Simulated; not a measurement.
**C: single-point calculation (part 1 of 2)**

System: C (slab, 9 atoms in the cell).
Method: DFT PBEsol, scalar-relativistic, plane waves, PAW, no spin polarisation.

The structure derives from a Materials Project entry. It belongs to a series of runs on one base structure; here: C lifted by -0.30 A from its best place. Figures and captions count atoms from 1; the log counts them from 0 in places.

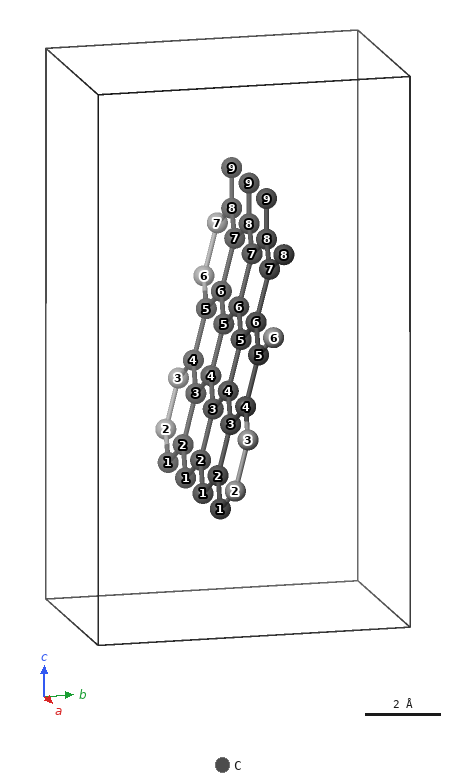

Figure 1. The structure as given in the input (ball-and-stick view of the 3 repeat of the cell, with the vacuum cut short, seen slightly off an axis; neighbours outside the cell are drawn fainter; atoms are numbered from 1 in the order of the input). An atom can appear more than once, as a periodic image.

## The input
```yaml
crystal:
  lattice:
    - [2.4588140226, 0.0, 0.0]
    - [-1.2294070113, 8.7848638378, 0.0]
    - [0.0, 0.0, 25.8863084286]
  atoms:
    - { symbol: C, position: [0.039169795, 0.0783395899, 0.3283589092] }
    - { symbol: C, position: [0.5489622436, 0.0979244873, 0.3549610354] }
    - { symbol: C, position: [0.5685471412, 0.1370942823, 0.4081652878] }
    - { symbol: C, position: [0.0783395899, 0.1566791797, 0.4347674139] }
    - { symbol: C, position: [0.0983397609, 0.1966795219, 0.4884477367] }
    - { symbol: C, position: [0.6080964507, 0.2161929013, 0.5144630978] }
    - { symbol: C, position: [0.6288557114, 0.2577114228, 0.5695621573] }
    - { symbol: C, position: [0.1376181205, 0.275236241, 0.5927073799] }
    - { symbol: C, position: [0.1376181205, 0.275236241, 0.6353306073] }
basis:
  ecutwfc: 420
kpoints:
  mp_grid: { grid: [12, 4, 1] }
hamiltonian:
  xc: pbesol
scf:
  occupations: { method: gaussian, width: 0.1 }
output:
  forces: true
  stress: true
  eigenvalues: true
  write_density: true
  write_potential: true
  elf: true
  volumetric_format: npy
efield:
  axis: 3
  dipole_correction: true
  ramp_width: 0.04
```

Run on 2 threads of Intel Xeon @ 2.50GHz (Skylake/Cascade Lake), 189 GiB of memory available, shared host.

Command:
```bash
dft run input.yaml --threads 2 --pin off --max-ram 5120MiB --backend cpu --events-out ev --progress --plain --runs-dir out
```

## Log
```
Warning: crystal.symmetry: narrowed to the stabiliser of the k-point mesh — unitary ops 2 → 1; excluded 1 operation that carries a point of the 12×4×1 mesh (shift [0, 0, 0]) off the mesh (the run samples exactly the mesh kpoints.mp_grid names, as under crystal.symmetry.detect: false, and its converged state has the mesh's symmetry, not the crystal's; ε∞, the Born charges and the force constants of a linear response (`dielectric:` by the response, `phonons.method: dfpt`) are averaged over those of the crystal's operations that the state keeps within a tolerance, where `mesh_tensors`, `unaveraged_element` or `gamma_mean_max_change_ev_ang2` stands beside them; a row that `dielectric.field_direction` solves alone is averaged likewise, with nothing beside; a Γ-centred mesh of equal divisions is mapped onto itself by every operation and keeps the whole group, as does a half-shifted one under kpoints.further_shifts: images)
Engine: dft, x86_64-unknown-linux-gnu
Pseudopotentials: kind: paw
Pseudopotential: C, paw, valence charge 4, recommended cutoff 420 eV (normal), C.paw
Functional definition: PBEsol
  exchange = pbesol_x
  correlation = pbesol_c
Crystal: 9 atoms, lattice volume = 559.153 Å³
Basis set: ecut = 420 eV, 10839 PW (Γ), exchange–correlation on 36×120×360 points (8 copies of the dense FFT grid, shifted against one another)
Bands: 27, of which v1, the nominal top of the filled ones, is band 18 counted from 1 (17 counted from 0)
Symmetry: 1 space group operations
k-points: 26 of 48 (time reversal used)
Non-local potential: C, projectors of the file, l = 0: 2, l = 1: 2, l = 2: 1
PAW form: soft (Blöchl's): semilocal exchange-correlation on the pseudo side does not see the compensation charge
PAW frozen core: C, regenerated for the run's functional, and the local potential with it (the file was generated under x = pbe(κ = 0.804, μ = 0.2195149727645171), c = pbe(β = 0.06672455060314922))
PAW one-centre angular grid: C, 110 points (default); XC on 64 Gauss nodes
Initial density: superposition of atomic densities (neutral atoms: chi_scale 0, normalization atom), corrected by the library's trained network
Initial wavefunctions: pseudopotential atomic-orbital guess
Functional: x = pbesol(κ = 0.804, μ = 0.12345679012345678), c = pbesol(β = 0.046)
SCF iter   1: F=—  HF=-2208.907158 eV  |F-HF|=—  |Δ(HF+E_count)|=         —  Δρ=1.67e-2  dr2=5.71e0  ethr=1.77e-3  p=0.024 e·Å  D=7.61e-3 V/Å  ΔV_dip=-0.20 eV  dr2_dipole=1.37e0  V_vac-E_F(+/−)=6.27/6.47 eV  ⟨swp⟩=10.8  Hψ=5120  notcnv=0  defer=50
efield: sawtooth ramp at fractional position 0.9618 (placed from the atoms, in the widest stretch of the axis that holds none; the zero of the levels goes with the place), width 0.0400; the density the first Hamiltonian is built on has a dipole p = 0.024 e·Å; the dipole correction subtracts the counter field D = 7.61e-3 V/Å, which shifts the + side's vacuum level by -0.20 eV against the − side's; the planar-averaged density in the ramp window peaks in size at 1.1e-5 e/Å³
preconditioner: auto → LDOS  [insulator: Δε(μ)=0.667 eV  Ē_g=13.230 eV  σ=0.100 eV  W_gap=0.70  n_scr=54 (ndim 8)  ℏωp=9.4 eV  f_vac=0.781  D(μ)=3.14/eV (n_scr^D=18)  ε∞_Penn≈1.5  β→1.0]
SCF iter   2: F=—  HF=-2209.723756 eV  |F-HF|=—  |Δ(HF+E_count)|=   8.17e-1  Δρ=3.37e-2  dr2=4.28e1  ethr=1.77e-3  p=0.096 e·Å  D=3.12e-2 V/Å  ΔV_dip=-0.81 eV  dr2_dipole=1.38e1  V_vac-E_F(+/−)=5.91/6.72 eV  ⟨swp⟩=3.0  Hψ=1508  notcnv=0  defer=103  recentre
SCF iter   3: F=—  HF=-2208.754921 eV  |F-HF|=—  |Δ(HF+E_count)|=   9.69e-1  Δρ=1.40e-2  dr2=4.97e0  ethr=1.77e-3  p=-0.031 e·Å  D=-1.00e-2 V/Å  ΔV_dip=0.26 eV  dr2_dipole=1.42e0  V_vac-E_F(+/−)=6.59/6.33 eV  ⟨swp⟩=3.2  Hψ=1500  notcnv=0  defer=81
SCF iter   4: F=—  HF=-2208.554794 eV  |F-HF|=—  |Δ(HF+E_count)|=   2.00e-1  Δρ=1.08e-2  dr2=3.59e0  ethr=1.77e-3  p=-0.043 e·Å  D=-1.39e-2 V/Å  ΔV_dip=0.36 eV  dr2_dipole=1.11e0  V_vac-E_F(+/−)=6.54/6.18 eV  ⟨swp⟩=1.8  Hψ=940  notcnv=0  defer=99
SCF iter   5: F=—  HF=-2208.528079 eV  |F-HF|=—  |Δ(HF+E_count)|=   2.67e-2  Δρ=8.75e-3  dr2=2.85e0  ethr=1.77e-3  p=-0.013 e·Å  D=-4.08e-3 V/Å  ΔV_dip=0.11 eV  dr2_dipole=9.28e-1  V_vac-E_F(+/−)=6.39/6.28 eV  ⟨swp⟩=1.7  Hψ=644  notcnv=0  defer=99
SCF iter   6: F=—  HF=-2208.483272 eV  |F-HF|=—  |Δ(HF+E_count)|=   4.48e-2  Δρ=2.96e-3  dr2=8.00e-2  ethr=1.77e-3  p=-0.046 e·Å  D=-1.47e-2 V/Å  ΔV_dip=0.38 eV  dr2_dipole=7.31e-3  V_vac-E_F(+/−)=6.51/6.13 eV  ⟨swp⟩=1.7  Hψ=935  notcnv=0  defer=86
SCF iter   7: F=—  HF=-2208.517090 eV  |F-HF|=—  |Δ(HF+E_count)|=   3.38e-2  Δρ=8.98e-3  dr2=2.82e0  ethr=2.22e-4  p=-0.075 e·Å  D=-2.43e-2 V/Å  ΔV_dip=0.63 eV  dr2_dipole=9.35e-1  V_vac-E_F(+/−)=6.58/5.95 eV  ⟨swp⟩=2.3  Hψ=817  notcnv=0  defer=86  recentre
SCF iter   8: F=—  HF=-2208.483178 eV  |F-HF|=—  |Δ(HF+E_count)|=   3.39e-2  Δρ=4.03e-3  dr2=5.76e-1  ethr=2.22e-4  p=-0.063 e·Å  D=-2.04e-2 V/Å  ΔV_dip=0.53 eV  dr2_dipole=1.95e-1  V_vac-E_F(+/−)=6.50/5.97 eV  ⟨swp⟩=1.2  Hψ=697  notcnv=0  defer=86
SCF iter   9: F=—  HF=-2208.478299 eV  |F-HF|=—  |Δ(HF+E_count)|=   4.88e-3  Δρ=1.06e-3  dr2=2.99e-2  ethr=2.22e-4  p=-0.045 e·Å  D=-1.46e-2 V/Å  ΔV_dip=0.38 eV  dr2_dipole=7.90e-3  V_vac-E_F(+/−)=6.41/6.03 eV  ⟨swp⟩=1.8  Hψ=874  notcnv=0  defer=83
SCF iter  10: F=—  HF=-2208.477519 eV  |F-HF|=—  |Δ(HF+E_count)|=   7.80e-4  Δρ=2.94e-4  dr2=1.61e-3  ethr=8.30e-5  p=-0.048 e·Å  D=-1.54e-2 V/Å  ΔV_dip=0.40 eV  dr2_dipole=1.82e-4  V_vac-E_F(+/−)=6.41/6.01 eV  ⟨swp⟩=1.0  Hψ=617  notcnv=0  defer=83
SCF iter  11: F=—  HF=-2208.477559 eV  |F-HF|=—  |Δ(HF+E_count)|=   4.00e-5  Δρ=5.19e-4  dr2=9.63e-3  ethr=4.46e-6  p=-0.046 e·Å  D=-1.49e-2 V/Å  ΔV_dip=0.39 eV  dr2_dipole=2.78e-3  V_vac-E_F(+/−)=6.41/6.02 eV  ⟨swp⟩=2.5  Hψ=884  notcnv=0  defer=83
SCF iter  12: F=—  HF=-2208.477463 eV  |F-HF|=—  |Δ(HF+E_count)|=   9.60e-5  Δρ=1.59e-4  dr2=8.14e-4  ethr=4.46e-6  p=-0.045 e·Å  D=-1.47e-2 V/Å  ΔV_dip=0.38 eV  dr2_dipole=2.91e-4  V_vac-E_F(+/−)=6.41/6.03 eV  ⟨swp⟩=1.0  Hψ=616  notcnv=0  defer=83
SCF iter  13: F=—  HF=-2208.477463 eV  |F-HF|=—  |Δ(HF+E_count)|=   3.35e-7  Δρ=5.27e-5  dr2=4.01e-5  ethr=2.26e-6  p=-0.044 e·Å  D=-1.44e-2 V/Å  ΔV_dip=0.37 eV  dr2_dipole=4.29e-6  V_vac-E_F(+/−)=6.41/6.04 eV  ⟨swp⟩=1.0  Hψ=616  notcnv=0  defer=83
SCF iter  14: F=—  HF=-2208.477425 eV  |F-HF|=—  |Δ(HF+E_count)|=   3.79e-5  Δρ=3.84e-5  dr2=1.16e-5  ethr=1.11e-7  p=-0.044 e·Å  D=-1.42e-2 V/Å  ΔV_dip=0.37 eV  dr2_dipole=2.99e-7  V_vac-E_F(+/−)=6.41/6.04 eV  ⟨swp⟩=1.5  Hψ=670  notcnv=0  defer=83
SCF iter  15: F=—  HF=-2208.477428 eV  |F-HF|=—  |Δ(HF+E_count)|=   2.58e-6  Δρ=3.10e-5  dr2=7.50e-6  ethr=3.21e-8  p=-0.044 e·Å  D=-1.42e-2 V/Å  ΔV_dip=0.37 eV  dr2_dipole=2.31e-9  V_vac-E_F(+/−)=6.41/6.04 eV  ⟨swp⟩=1.7  Hψ=807  notcnv=0  defer=83
SCF iter  16: F=—  HF=-2208.477429 eV  |F-HF|=—  |Δ(HF+E_count)|=   1.81e-6  Δρ=2.08e-5  dr2=4.35e-6  ethr=2.08e-8  p=-0.044 e·Å  D=-1.42e-2 V/Å  ΔV_dip=0.37 eV  dr2_dipole=9.12e-8  V_vac-E_F(+/−)=6.41/6.05 eV  ⟨swp⟩=1.0  Hψ=616  notcnv=0  defer=83
SCF iter  17: F=—  HF=-2208.477430 eV  |F-HF|=—  |Δ(HF+E_count)|=   3.29e-7  Δρ=1.18e-5  dr2=1.59e-6  ethr=1.21e-8  p=-0.044 e·Å  D=-1.42e-2 V/Å  ΔV_dip=0.37 eV  dr2_dipole=7.11e-8  V_vac-E_F(+/−)=6.41/6.04 eV  ⟨swp⟩=1.3  Hψ=623  notcnv=0  defer=83
SCF iter  18: F=—  HF=-2208.477431 eV  |F-HF|=—  |Δ(HF+E_count)|=   1.07e-6  Δρ=4.79e-6  dr2=4.44e-7  ethr=4.41e-9  p=-0.044 e·Å  D=-1.42e-2 V/Å  ΔV_dip=0.37 eV  dr2_dipole=9.11e-8  V_vac-E_F(+/−)=6.41/6.04 eV  ⟨swp⟩=2.0  Hψ=846  notcnv=0  defer=83
SCF iter  19: F=—  HF=-2208.477431 eV  |F-HF|=—  |Δ(HF+E_count)|=   1.50e-7  Δρ=2.84e-6  dr2=1.59e-7  ethr=1.23e-9  p=-0.044 e·Å  D=-1.42e-2 V/Å  ΔV_dip=0.37 eV  dr2_dipole=2.86e-8  V_vac-E_F(+/−)=6.41/6.04 eV  ⟨swp⟩=1.0  Hψ=619  notcnv=0  defer=83
SCF iter  20: F=-2208.477431 eV  HF=-2208.477431 eV  |F-HF|=3.49e-9  |Δ(HF+E_count)|=   5.20e-8  Δρ=1.76e-6  dr2=6.21e-8  ethr=2.78e-10  p=-0.044 e·Å  D=-1.42e-2 V/Å  ΔV_dip=0.37 eV  dr2_dipole=1.39e-8  V_vac-E_F(+/−)=6.41/6.04 eV  ⟨swp⟩=25.4  Hψ=6559  notcnv=0
SCF 1 converged in 20 iterations: F = -2208.477431 eV  dr2 = 6.21e-8
  greatest PAW one-centre occupation: 0.773 electrons in one spin orbital (limit 2), on the C atom at site 7 (counted from 0), in its partial waves of l = 1
```

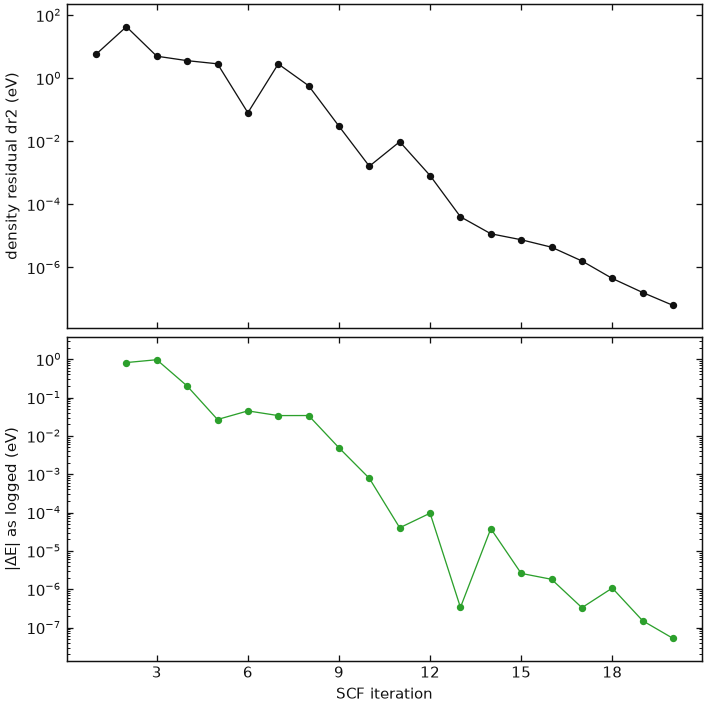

Figure 2. Convergence of the self-consistent field: density residual dr2 and size of the energy change against the SCF iteration. The residual falls unevenly and jumps up by a factor of two or more 3 times on the way down.

The PBEsol single point behind this (9 atoms in its input) needed 68 s on 2 threads of Intel Xeon at 2.5 GHz (Skylake/Cascade Lake). The machine was shared, so the time is rough. The program was a development build.
